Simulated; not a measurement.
PbF2

The calculation's input:

```
crystal:
  lattice:
    - [0.0, 2.96366, 2.96366]
    - [2.96366, 0.0, 2.96366]
    - [2.96366, 2.96366, 0.0]
  atoms:
    - { symbol: Pb, position: [0.0, 0.0, 0.0] }
    - { symbol: F, position: [0.75, 0.75, 0.75] }
    - { symbol: F, position: [0.25, 0.25, 0.25] }
hamiltonian:
  xc: r2scan
  pseudopotentials: { kind: paw }
kpoints:
  mp_grid: { grid: [8, 8, 8] }
scf:
  occupations: { method: fermi_dirac, width: 0.05 }
output:
  forces: true
  stress: true
  eigenvalues: true
  write_density: true
  write_potential: true
  elf: true
  volumetric_format: npy
relax:
  f_tol: 0.01
  max_steps: 40
  cell: { stress_tol: 0.05, p_target: 5.0 }
```

Launched as:

```sh
dft run input.yaml --threads 2 --pin off --max-ram 5632MiB --backend cpu --events-out ev --progress --plain --runs-dir out
```

Below, planes, directions and counts refer to the conventional cell (a = 5.81 Å, b = 5.81 Å, c = 5.81 Å, α = 90.00°, β = 90.00°, γ = 90.00°).

The fields are those of the run's last geometry, not of the input's.

Space group Fm-3m; computed pressure about 5 GPa in this cell.

All numbers below come from Kohn-Sham DFT of a periodic cell, r2SCAN, built-in PAW.

Core electrons are frozen (PAW), and the valence fields are smoothed inside the atomic spheres.

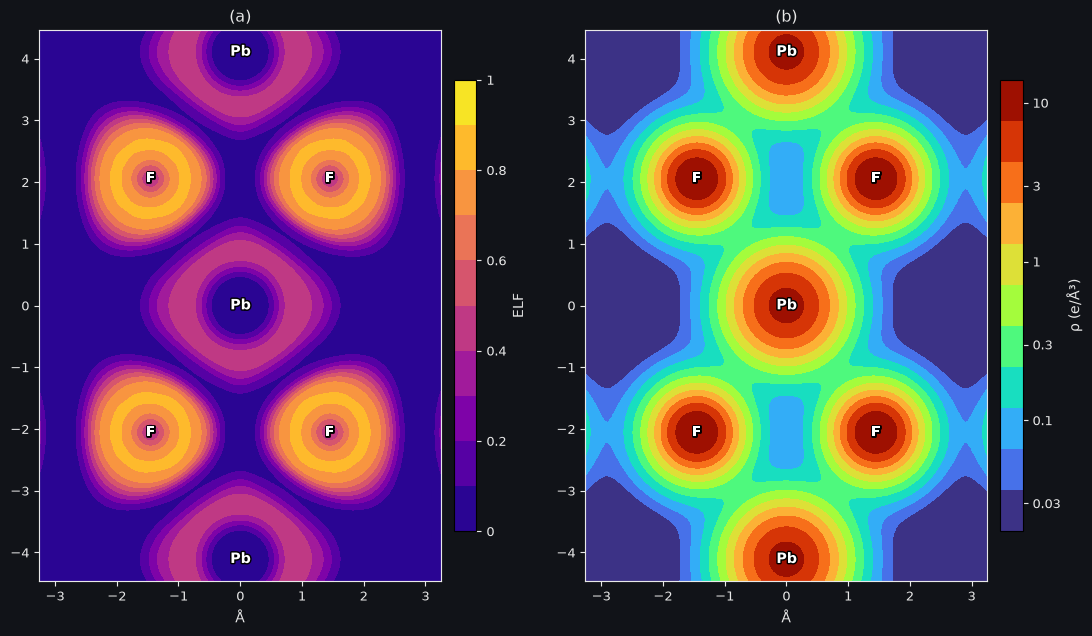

Figure 1. (a) ELF; (b) valence charge density (pseudo) on the (110) plane of the conventional cell.

**Interpret the plot.**

The plane passes through Pb and F nuclei.
Pb–F (2.52 Å): ρ is about 0.27 e/Å³ halfway; the ELF is about 0.10 at the midpoint: no shared electron pair shows on this line.
Between the atoms the lowest density in this plane is 0.004 e/Å³.

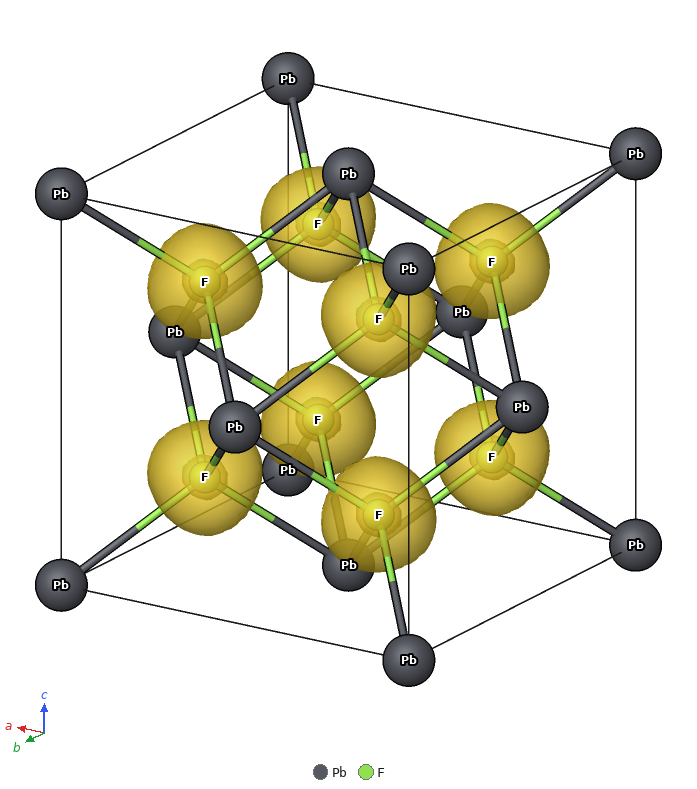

Figure 2. Isosurface of the ELF at 0.7 (yellow), seen at an oblique angle. Core shells and regions of very low density are left out. Sticks mark near contacts.

**Identify the bonds, lone pairs and shells in this picture.**

The ELF exceeds this value in eight regions wrapped around F (the valence shell of each), counted in one cell of 12 atoms. Any copies at cell faces, edges or corners count once.

**Metal or insulator at this level of theory?**

It is gapped, with a Kohn–Sham gap of 4.9 eV on the k-point mesh, an upper bound to the gap of this method.

Run time: the r2SCAN cell relaxation behind this (3 atoms in its input) took 33 s of wall time on 2 threads of AMD EPYC 7R43 (Zen 3), with a peak memory of 0.54 GiB. The host was shared, and the program was a development build.
